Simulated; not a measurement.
Run report: BSi2NH5Cl (charge −2), single-point calculation

- system: BSi2NH5Cl, charge −2
- method: RKS SVWN5/6-31G*

Some settings of this run were made unusual or wrong on purpose. The geometry comes from this level: PBE0-D4/def2-TZVP. Figures and captions count atoms from 1; the log counts them from 0 in places.

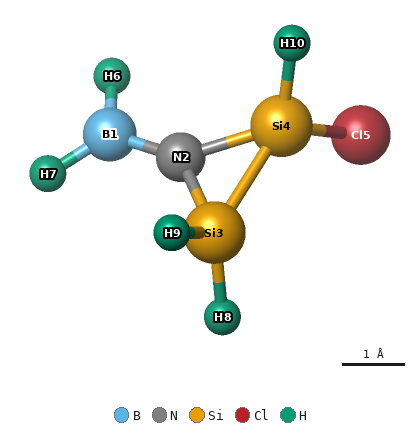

*The structure as given in the input (ball-and-stick view, seen at a tilt; atoms are numbered from 1 in the order of the input).*

Bond lengths as drawn: B–H 1.20 Å, B–N 1.41 Å, Cl–Si 2.05 Å, H–Si 1.48 Å, N–Si 1.74 to 1.77 Å and Si–Si 2.23 Å.

The input
```yaml
crystal:
  periodic: [false, false, false]
  atoms:
    - {symbol: B, position_ang: [-0.809861, 1.210494, 0.959766]}
    - {symbol: N, position_ang: [-0.135301, 0.225311, 0.215612]}
    - {symbol: Si, position_ang: [0.232219, -1.510210, 0.271465]}
    - {symbol: Si, position_ang: [0.846286, 0.028939, -1.213529]}
    - {symbol: Cl, position_ang: [-0.103192, 0.311546, -3.003322]}
    - {symbol: H, position_ang: [-0.834846, 2.341002, 0.560062]}
    - {symbol: H, position_ang: [-1.348905, 0.909444, 1.988787]}
    - {symbol: H, position_ang: [-0.926708, -2.408578, 0.053849]}
    - {symbol: H, position_ang: [1.055394, -1.957371, 1.421912]}
    - {symbol: H, position_ang: [2.108015, 0.798324, -1.251603]}
basis:
  gaussian: {orbitals: "6-31G*"}
total_charge: -2
hamiltonian: {xc: {name: SVWN5}, pseudopotentials: {relativity: none}}
output: {forces: true}
```

Launch command:
```bash
dft run in.yaml --threads 4 --pin off --events-out ev --progress --plain --max-ram 10444MiB
```

Output
```
Functional definition: SVWN5
  name "SVWN5"
  cite "Dirac, Proc. Camb. Phil. Soc. 26, 376 (1930) doi:10.1017/S0305004100016108"
  cite "Slater, Phys. Rev. 81, 385 (1951) doi:10.1103/PhysRev.81.385"
  cite "Vosko, Wilk & Nusair, Can. J. Phys. 58, 1200 (1980) doi:10.1139/p80-159"
  exchange = slater_x
  correlation = vwn5_c
1176 factors; their error is unknown
mean field evaluation 1: about -30387.2677 eV, gradient 4.6e1 eV
mean field evaluation 2: about -30260.3156 eV, gradient 1.8e2 eV
mean field evaluation 4: about -30394.4824 eV, gradient 1.8e1 eV
mean field evaluation 8: about -30393.3525 eV, gradient 2.1e1 eV
mean field evaluation 16: about -30396.0702 eV, gradient 1.5e-4 eV
mean field evaluation 32: about -30395.7090 eV, gradient 5.6e-4 eV
mean field -30396.07023908 eV, -1117.0349780897 hartree, gradient 1.7e-5 eV, S^2 0.000000; 3 other end points of the search recorded, 0 dependent functions left out
the calculation of the forces begins
reference -30396.07027729 eV, -1117.0349794940 hartree; 32, 32 occupied and 65, 65 virtual orbitals, 1176 factors
Total energy: -30396.07027729 eV, -1117.0349794940 hartree
Atom 0 at    -0.809861     1.210494     0.959766 Å, force    -0.156042     0.103946     0.418283 eV/Å
Atom 1 at    -0.135301     0.225311     0.215612 Å, force     0.850988     0.395257     0.191624 eV/Å
Atom 2 at     0.232219    -1.510210     0.271465 Å, force     1.093811    -0.481198     0.296596 eV/Å
Atom 3 at     0.846286     0.028939    -1.213529 Å, force     0.746881    -2.493485     0.945247 eV/Å
Atom 4 at    -0.103192     0.311546    -3.003322 Å, force    -2.105701     1.817648    -4.024906 eV/Å
Atom 5 at    -0.834846     2.341002     0.560062 Å, force     0.045474     0.780235    -0.178005 eV/Å
Atom 6 at    -1.348905     0.909444     1.988787 Å, force    -0.590221    -0.146841     0.474527 eV/Å
Atom 7 at    -0.926708    -2.408578     0.053849 Å, force    -0.281763    -0.694504    -0.117680 eV/Å
Atom 8 at     1.055394    -1.957371     1.421912 Å, force    -0.371709    -0.139773     1.564057 eV/Å
Atom 9 at     2.108015     0.798324    -1.251603 Å, force     0.768281     0.858714     0.430257 eV/Å
Dipole moment:     0.247000    -0.013554    -0.985486 e Å
```

What the run reported

| quantity | value |
| --- | --- |
| outcome | converged |
| total energy | −30396.0703 eV |
| SCF solution under orbital rotations | stable |
| largest force (length of the vector) | 4.893 eV/Å |
| hardware | 4 threads of Arm Neoverse V1, 23 GiB of memory available, shared host |
| wall time | 1.8 s (CPU time 6.6 s) |
| peak memory | 0.5 GiB |

This input holds a deliberate fault: charge. The run converged all the same; its numbers are those of the faulty input and shouldn't be used.
